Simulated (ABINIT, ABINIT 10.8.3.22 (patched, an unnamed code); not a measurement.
**How the form of the self-energy moves the gap of Be2C (Fm-3m)**

How much does the gap of Be2C (Fm-3m) depend on the approximation to the self-energy?

Calculated with ABINIT 10.8.3.22 (patched build); PBE and many-body steps on it, plane waves.

The database entry behind the starting cell differs from later determinations by our own check (0.1 to 0.3 % short, probably kX units), so it need not match the best structure at ambient conditions.

## (1) Set-up

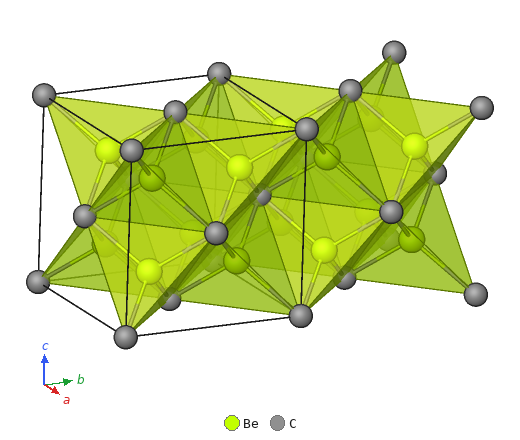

The cell as given, slightly off an axis (beryllium green, carbon grey). 1×2×1 cells are drawn. This picture shows the conventional cell, with its axes. Some periodic images of atoms are drawn too.

The cell and positions come from the Crystallography Open Database and are kept as given unless a step says otherwise.

## (2) Empty states on the mesh, 4×4×4 mesh, 72 bands

This step: ABINIT 10.8.3.22 (patched build); DFT, PBE, plane waves, norm-conserving pseudopotentials.

The sums over transitions need many empty states on a uniform mesh; this step solves for them.

run.abi reads:

```
acell 3*1.0 Angstrom
rprim 
  -0.000000000000 2.165000000000 2.165000000000
  2.165000000000 0.000000000000 2.165000000000
  2.165000000000 2.165000000000 -0.000000000000
ntypat 2
znucl 4 6
natom 3
typat 1 1 2
xred 
  0.250000000000 0.250000000000 0.250000000000
  0.750000000000 0.750000000000 0.750000000000
  0.000000000000 0.000000000000 0.000000000000
pp_dirpath "pseudos"
pseudos "Be.upf, C.upf"
ecut 38
ngkpt 4 4 4
nshiftk 1
shiftk 0 0 0
kptopt 1
chksymbreak 0
iscf -2
irdden 1
istwfk *1
nband 72
nbdbuf 6
tolwfr 1e-09
nstep 60
prtvol 0
indata_prefix "in"
outdata_prefix "out"
tmpdata_prefix "tmp"
```

Launch:

```bash
> abinit run.abi > log
```

Numbers of over 12 decimals in the logs are rounded to 6 here.

What it wrote:

```text
.Version 10.8.3.22 of ABINIT. v10.8.2 released Aug 2026.

 Symmetries : space group Fm -3 m (#225); Bravais cF (face-center cubic)
[... echo of the input left out ...]
== DATASET  1 ==================================================================
-   mpi_nproc: 1, omp_nthreads: -1 (-1 if OMP is not activated)

--- !DatasetInfo
iteration_state: {dtset: 1, }
dimensions: {natom: 3, nkpt: 8, mband: 72, nsppol: 1, nspinor: 1, nspden: 1, mpw: 1540, }
cutoff_energies: {ecut:  38.0, pawecutdg:  -1.0, }
[...]
3.17327    3.17327    3.17672    3.72309    3.93091    4.09955    4.09955    4.09955
   4.28677    4.28677    4.42579    4.42579    4.42579    4.67263    4.67263    4.67745
 prteigrs : prtvol=0 or 1, do not print more k-points.

== END DATASET(S) ==============================================================
================================================================================

 -outvars: echo values of variables after computation  --------
            nband          72
             nkpt           8
          spgroup         225
 [... the other variables as echoed above ...]

 Calculation completed.
```

Elapsed: 17 s, on 1 MPI rank of Arm Neoverse V1, shared host; peak memory 0.07 GiB.

This step gave:

| Property | Result |
| --- | --- |
| gap | 1.174 eV |
| k of the valence top | 0, 0, 0 |
| k of the conduction bottom | 0.5, 0.5, 0 |
| least direct gap | 4.172 eV |
| k points computed | 8 |
| lowest point of the top converged band, above the valence top | 102.4375 eV |

On this mesh the gap is 1.174 eV.

The density comes from a self-consistent run that is not shown.

## (3) Screening, 4×4×4 mesh, 30 bands, screening to 141.5 eV

The RPA dielectric matrix is built and inverted for each q.

This step: RPA screening on PBE, plane waves, norm-conserving pseudopotentials.

run.abi, as its differences from that of step 2:

```diff
@@ -21,10 +21,11 @@
 chksymbreak 0
-iscf -2
-irdden 1
 istwfk *1
-nband 72
-nbdbuf 6
-tolwfr 1e-09
-nstep 60
-prtvol 0
+occopt 1
+irdwfk 1
+optdriver 3
+nband 30
+ecuteps 5.2
+inclvkb 2
+awtr 1
+symchi 1
 indata_prefix "in"
```

Launch:

```bash
> abinit run.abi > log
```

What it wrote:

```text
.Version 10.8.3.22 of ABINIT. v10.8.2 released Aug 2026.

 Symmetries : space group Fm -3 m (#225); Bravais cF (face-center cubic)
[... echo of the input left out ...]
== DATASET  1 ==================================================================
-   mpi_nproc: 1, omp_nthreads: -1 (-1 if OMP is not activated)

--- !DatasetInfo
iteration_state: {dtset: 1, }
dimensions: {natom: 3, nkpt: 8, mband: 30, nsppol: 1, nspinor: 1, nspden: 1, mpw: 1540, }
cutoff_energies: {ecut:  38.0, pawecutdg:  -1.0, }
electrons: {nelect:   1.20000000E+01, charge:   0.00000000E+00, occopt:   1.00000000E+00, tsmear:   1.00000000E-02, }

 SCREENING: Calculation of the susceptibility and dielectric matrices

 Based on a program developped by R.W. Godby, V. Olevano, G. Onida, and L. Reining.
 Incorporated in ABINIT by V. Olevano, G.-M. Rignanese, and M. Torrent.
.Using double precision arithmetic ; gwpc =  8

[... cell and pseudopotentials left out ...]
--------------------------------------------------------------------------------

 ==== K-mesh for the wavefunctions ====
 Number of points in the irreducible wedge :     8
[... list of points left out ...]
 Together with 48 symmetry operations and time-reversal symmetry
 yields    64 points in the full Brillouin Zone.

 ==== Q-mesh for the screening function ====
 Number of points in the irreducible wedge :     8
[... list of points left out ...]
 Together with 48 symmetry operations and time-reversal symmetry
 yields    64 points in the full Brillouin Zone.

 setmesh: FFT mesh size selected  =    24x   24x   24
          total number of points  =        13824

 vcoul_init : cutoff-mode = AUXILIARY_FUNCTION
 q-points for optical limit:   1
     1)      0.000010    0.000020    0.000030

- screening: taking advantage of time-reversal symmetry
- Maximum band index for partially occupied states nbvw = 6
- Remaining bands to be divided among processors   nbcw = 24
- Number of bands treated by each node ~24

 Number of electrons calculated from density =   12.0000; Expected =   12.0000
 average of density, n =  0.087616
 r_s =    1.3967
 omega_plasma =   28.5526 [eV]

 calculating chi0 at frequencies [eV] :
  1    0.000000E+00    0.000000E+00
  2    0.000000E+00    2.855263E+01

--------------------------------------------------------------------------------
  q-point number  1        q = ( 0.000000, 0.000000, 0.000000) [r.l.u.]
--------------------------------------------------------------------------------
[... chi0 elements left out ...]
 For q-point:  0.000010 0.000020 0.000030
  dielectric constant =   8.2592
  dielectric constant without local fields =   9.0163

  Average fulfillment of the sum rule on Im[epsilon] for q-point    1 :     51.53  [%]
[... wings left out ...]
  q-point number  2        q = ( 0.250000, 0.000000, 0.000000) [r.l.u.]
--------------------------------------------------------------------------------
[... chi0 elements left out ...]
  Average fulfillment of the sum rule on Im[epsilon] for q-point    2 :     71.07  [%]

 [... 6 further q-points ...]
```

Elapsed: 6 s, on 1 MPI rank; peak memory 0.12 GiB.

Numbers from this step:

- ε∞ with local fields, on this mesh, along the program's q direction: 8.259
- the same without local fields: 9.016
- plasma frequency: 28.55 eV
- plane waves in the screening matrix: 65

Local fields lower ε∞ by 8 %. On a Γ-centred mesh this coarse the value itself is usually too large, while a short band sum pulls it down.

## (4) G0W0, Godby-Needs plasmon pole

The self-energy is evaluated for the states that the input lists, and the levels follow from it, in one-shot runs by the linearised quasiparticle equation.

This step: G0W0 on PBE, plane waves, norm-conserving pseudopotentials.

run.abi, as its differences from that of step 3:

```diff
@@ -24,8 +24,17 @@
 irdwfk 1
-optdriver 3
+optdriver 4
 nband 30
+gwcalctyp 0
+ecutsigx 38
+symsigma 1
+nkptgw 2
+kptgw 
+  0.0000000000 0.0000000000 0.0000000000
+  0.5000000000 0.5000000000 0.0000000000
+bdgw 
+  4 9
+  5 8
 ecuteps 5.2
-inclvkb 2
-awtr 1
-symchi 1
+irdscr 1
+ppmodel 1
 indata_prefix "in"
```

Launch:

```bash
> abinit run.abi > log
```

What it wrote:

```text
.Version 10.8.3.22 of ABINIT. v10.8.2 released Aug 2026.

 Symmetries : space group Fm -3 m (#225); Bravais cF (face-center cubic)
[... echo of the input left out ...]
== DATASET  1 ==================================================================
-   mpi_nproc: 1, omp_nthreads: -1 (-1 if OMP is not activated)

--- !DatasetInfo
iteration_state: {dtset: 1, }
dimensions: {natom: 3, nkpt: 8, mband: 30, nsppol: 1, nspinor: 1, nspden: 1, mpw: 1540, }
cutoff_energies: {ecut:  38.0, pawecutdg:  -1.0, }
electrons: {nelect:   1.20000000E+01, charge:   0.00000000E+00, occopt:   1.00000000E+00, tsmear:   1.00000000E-02, }

 SIGMA: Calculation of the GW corrections

 Based on a program developped by R.W. Godby, V. Olevano, G. Onida, and L. Reining.
 Incorporated in ABINIT by V. Olevano, G.-M. Rignanese, and M. Torrent.
.Using double precision arithmetic ; gwpc =  8

[... cell and pseudopotentials left out ...]
--------------------------------------------------------------------------------

 ==== K-mesh for the wavefunctions ====
 Number of points in the irreducible wedge :     8
[... list of points left out ...]
 Together with 48 symmetry operations and time-reversal symmetry
 yields    64 points in the full Brillouin Zone.

 ==== Q-mesh for screening function ====
 Number of points in the irreducible wedge :     8
[... list of points left out ...]
 Together with 48 symmetry operations and time-reversal symmetry
 yields    64 points in the full Brillouin Zone.

 vcoul_init : cutoff-mode = AUXILIARY_FUNCTION
 q-points for optical limit:   1
     1)      0.000010    0.000020    0.000030
 setmesh: FFT mesh size selected  =    36x   36x   36
          total number of points  =        46656

 Number of electrons calculated from density =   12.0000; Expected =   12.0000
 average of density, n =  0.087616
 r_s =    1.3967
 omega_plasma =   28.5526 [eV]

 === KS Band Gaps ===
  >>>> For spin  1
   Minimum direct gap =   4.1717 [eV], located at k-point      :   0.0000  0.0000  0.0000
   Fundamental gap    =   1.1744 [eV], Top of valence bands at :   0.0000  0.0000  0.0000
                                       Bottom of conduction at :   0.5000  0.5000  0.0000
 SIGMA fundamental parameters:
 PLASMON POLE MODEL  1
 number of plane-waves for SigmaX                 1471
 number of plane-waves for SigmaC and W             65
 number of plane-waves for wavefunctions          1471
 number of bands                                    30
 number of independent spin polarizations            1
 number of spinorial components                      1
 number of k-points in IBZ                           8
 number of q-points in IBZ                           8
 number of symmetry operations                      48
 number of k-points in BZ                           64
 number of q-points in BZ                           64
 number of frequencies for dSigma/dE                 9
 frequency step for dSigma/dE [eV]                0.25
 number of omega for Sigma on real axis              0
 max omega for Sigma on real axis  [eV]           0.00
 zcut for avoiding poles [eV]                     0.10

 EPSILON^-1 parameters (SCR file):
 dimension of the eps^-1 matrix on file             65
 dimension of the eps^-1 matrix used                65
 number of plane-waves for wavefunctions          1471
 number of bands                                    30
 number of q-points in IBZ                           8
 number of frequencies                               2
 number of real frequencies                          1
 number of imag frequencies                          1

 matrix elements of self-energy operator (all in [eV])

 Perturbative Calculation

--- !SelfEnergy_ee
iteration_state: {dtset: 1, }
kpoint     : [   0.000,    0.000,    0.000, ]
spin       : 1
KS_gap     :    4.172
QP_gap     :    5.106
Delta_QP_KS:    0.934
data: !SigmaeeData |
     Band     E0 <VxcDFT>   SigX SigC(E0)      Z dSigC/dE  Sig(E)    E-E0       E
        4   8.015 -15.028 -17.183   2.243   0.806  -0.240 -14.958   0.071   8.085
        5   8.015 -15.028 -17.183   2.243   0.806  -0.240 -14.958   0.071   8.085
        6   8.015 -15.028 -17.183   2.243   0.806  -0.240 -14.958   0.071   8.085
        7  12.187 -11.931  -6.659  -4.057   0.827  -0.209 -10.926   1.005  13.192
        8  12.187 -11.931  -6.659  -4.057   0.827  -0.209 -10.926   1.005  13.192
        9  12.187 -11.931  -6.659  -4.057   0.827  -0.209 -10.926   1.005  13.192

--- !SelfEnergy_ee
iteration_state: {dtset: 1, }
kpoint     : [   0.500,    0.500,    0.000, ]
spin       : 1
KS_gap     :    5.895
QP_gap     :    6.826
Delta_QP_KS:    0.931
data: !SigmaeeData |
     Band     E0 <VxcDFT>   SigX SigC(E0)      Z dSigC/dE  Sig(E)    E-E0       E
        5   3.294 -13.356 -17.222   3.372   0.791  -0.264 -13.747  -0.391   2.903
        6   3.294 -13.356 -17.222   3.372   0.791  -0.264 -13.747  -0.391   2.903
        7   9.189 -11.110  -6.719  -3.739   0.828  -0.208 -10.570   0.540   9.729
        8  13.803 -12.523  -6.887  -4.485   0.821  -0.218 -11.578   0.945  14.747

== END DATASET(S) ==============================================================
================================================================================

 -outvars: echo values of variables after computation  --------
           etotal      0.0000000000E+00
            nband          30
             nkpt           8
          spgroup         225
 [... the other variables as echoed above ...]

 Calculation completed.
```

Elapsed: 3 s, on 1 MPI rank; peak memory 0.13 GiB.

Numbers from this step:

| Item | Value |
| --- | --- |
| G0W0 gap on the points computed | 1.644 eV |
| starting gap on the mesh | 1.174 eV |
| k of the valence top | 0, 0, 0 |
| k of the conduction bottom | 0.5, 0.5, 0 |
| Z at the valence top | 0.806 |
| Z at the conduction bottom | 0.828 |
| least direct G0W0 gap on the computed points | 5.107 eV |

The gap on the mesh goes from 1.17 eV to 1.64 eV, a correction of +0.47 eV.

## (5) G0W0, Engel-Farid plasmon pole

run.abi, as its differences from that of step 4:

```diff
@@ -38,3 +38,3 @@
 irdscr 1
-ppmodel 1
+ppmodel 4
 indata_prefix "in"
```

Launch:

```bash
> abinit run.abi > log
```

What it wrote:

```text
.Version 10.8.3.22 of ABINIT. v10.8.2 released Aug 2026.

 Symmetries : space group Fm -3 m (#225); Bravais cF (face-center cubic)
[... echo of the input left out ...]
== DATASET  1 ==================================================================
-   mpi_nproc: 1, omp_nthreads: -1 (-1 if OMP is not activated)

--- !DatasetInfo
iteration_state: {dtset: 1, }
dimensions: {natom: 3, nkpt: 8, mband: 30, nsppol: 1, nspinor: 1, nspden: 1, mpw: 1540, }
cutoff_energies: {ecut:  38.0, pawecutdg:  -1.0, }
electrons: {nelect:   1.20000000E+01, charge:   0.00000000E+00, occopt:   1.00000000E+00, tsmear:   1.00000000E-02, }

 SIGMA: Calculation of the GW corrections

 Based on a program developped by R.W. Godby, V. Olevano, G. Onida, and L. Reining.
 Incorporated in ABINIT by V. Olevano, G.-M. Rignanese, and M. Torrent.
.Using double precision arithmetic ; gwpc =  8

[... cell and pseudopotentials left out ...]
--------------------------------------------------------------------------------

 ==== K-mesh for the wavefunctions ====
 Number of points in the irreducible wedge :     8
[... list of points left out ...]
 Together with 48 symmetry operations and time-reversal symmetry
 yields    64 points in the full Brillouin Zone.

 ==== Q-mesh for screening function ====
 Number of points in the irreducible wedge :     8
[... list of points left out ...]
 Together with 48 symmetry operations and time-reversal symmetry
 yields    64 points in the full Brillouin Zone.

 vcoul_init : cutoff-mode = AUXILIARY_FUNCTION
 q-points for optical limit:   1
     1)      0.000010    0.000020    0.000030
 setmesh: FFT mesh size selected  =    36x   36x   36
          total number of points  =        46656

 Number of electrons calculated from density =   12.0000; Expected =   12.0000
[...]
number of omega for Sigma on real axis              0
 max omega for Sigma on real axis  [eV]           0.00
 zcut for avoiding poles [eV]                     0.10

 EPSILON^-1 parameters (SCR file):
 dimension of the eps^-1 matrix on file             65
 dimension of the eps^-1 matrix used                65
 number of plane-waves for wavefunctions          1471
 number of bands                                    30
 number of q-points in IBZ                           8
 number of frequencies                               2
 number of real frequencies                          1
 number of imag frequencies                          1

 matrix elements of self-energy operator (all in [eV])

 Perturbative Calculation

--- !SelfEnergy_ee
iteration_state: {dtset: 1, }
kpoint     : [   0.000,    0.000,    0.000, ]
spin       : 1
KS_gap     :    4.172
QP_gap     :    5.111
Delta_QP_KS:    0.939
data: !SigmaeeData |
     Band     E0 <VxcDFT>   SigX SigC(E0)      Z dSigC/dE  Sig(E)    E-E0       E
        4   8.015 -15.028 -17.183   2.084   0.824  -0.214 -15.087  -0.058   7.957
        5   8.015 -15.028 -17.183   2.084   0.824  -0.214 -15.087  -0.058   7.957
        6   8.015 -15.028 -17.183   2.084   0.824  -0.214 -15.087  -0.058   7.957
[...]
--- !SelfEnergy_ee
iteration_state: {dtset: 1, }
kpoint     : [   0.500,    0.500,    0.000, ]
spin       : 1
KS_gap     :    5.895
QP_gap     :    6.907
Delta_QP_KS:    1.012
data: !SigmaeeData |
     Band     E0 <VxcDFT>   SigX SigC(E0)      Z dSigC/dE  Sig(E)    E-E0       E
[...]
7   9.189 -11.110  -6.719  -3.921   0.844  -0.185 -10.714   0.396   9.585
        8  13.803 -12.523  -6.887  -4.616   0.840  -0.191 -11.667   0.857  14.659

== END DATASET(S) ==============================================================
================================================================================

 -outvars: echo values of variables after computation  --------
           etotal      0.0000000000E+00
            nband          30
             nkpt           8
          spgroup         225
 [... the other variables as echoed above ...]

 Calculation completed.
```

The job ended after 2.5 s (1 MPI rank; peak memory 0.13 GiB).

This step gave:

```
G0W0 gap on the points computed              : 1.628 eV
starting gap on the mesh                     : 1.174 eV
k of the valence top                         : 0, 0, 0
k of the conduction bottom                   : 0.5, 0.5, 0
Z at the valence top                         : 0.824
Z at the conduction bottom                   : 0.844
least direct G0W0 gap on the computed points : 5.111 eV
```

Against G0W0 in ABINIT (4×4×4 mesh, 30 bands, screening to 141.5 eV, Godby-Needs plasmon pole), the gap moves by −0.016 eV.

## (6) G0W0, Hybertsen-Louie plasmon pole

run.abi, as its differences from that of step 5:

```diff
@@ -38,3 +38,3 @@
 irdscr 1
-ppmodel 4
+ppmodel 2
 indata_prefix "in"
```

Launch:

```bash
> abinit run.abi > log
```

What it wrote:

```text
.Version 10.8.3.22 of ABINIT. v10.8.2 released Aug 2026.

 Symmetries : space group Fm -3 m (#225); Bravais cF (face-center cubic)
[... echo of the input left out ...]
== DATASET  1 ==================================================================
-   mpi_nproc: 1, omp_nthreads: -1 (-1 if OMP is not activated)

--- !DatasetInfo
iteration_state: {dtset: 1, }
dimensions: {natom: 3, nkpt: 8, mband: 30, nsppol: 1, nspinor: 1, nspden: 1, mpw: 1540, }
cutoff_energies: {ecut:  38.0, pawecutdg:  -1.0, }
[...]
Band     E0 <VxcDFT>   SigX SigC(E0)      Z dSigC/dE  Sig(E)    E-E0       E
[...]
7   9.189 -11.110  -6.719  -4.002   0.860  -0.163 -10.776   0.334   9.523
        8  13.803 -12.523  -6.887  -4.766   0.854  -0.170 -11.779   0.744  14.547

== END DATASET(S) ==============================================================
================================================================================

 -outvars: echo values of variables after computation  --------
           etotal      0.0000000000E+00
            nband          30
             nkpt           8
          spgroup         225
 [... the other variables as echoed above ...]

 Calculation completed.
```

Wall time 2.9 s (1 MPI rank); peak memory 0.13 GiB.

This step gave:

- G0W0 gap on the points computed: 1.565 eV
- starting gap on the mesh: 1.174 eV
- k of the valence top: 0, 0, 0
- k of the conduction bottom: 0.5, 0.5, 0
- least direct G0W0 gap on the computed points: 5.007 eV

Against G0W0 in ABINIT (4×4×4 mesh, 30 bands, screening to 141.5 eV, Godby-Needs plasmon pole), the gap moves by −0.079 eV.

[end of part 1 of 2]

[Paths, hosts, dates, memory and timing lines, banners, echoed tables and standing remarks are left out of the program output.]

[Logs are printed without paths, hosts, clocks, repeated set-up lines and the standing remarks that a program may print on its own settings, such as how far it seeks lower states.]

[Runs of the session that timed out or met a known fault of the program may be left out.]

[Hosts, paths, dates, database ids (printed as entryN), source tags and the programs' standing remarks are cut or masked in the printed files.]

[G0W0 gaps are taken among the corrected bands and points alone; a level outside them can change the order at an edge.]

[Where the unnamed code stands beside ABINIT at settings called matched, ABINIT's density can come from a denser mesh and the files from another edition; pairs whose starting gaps differed by over 0.03 eV were left out, so agreement reads better than it is.]
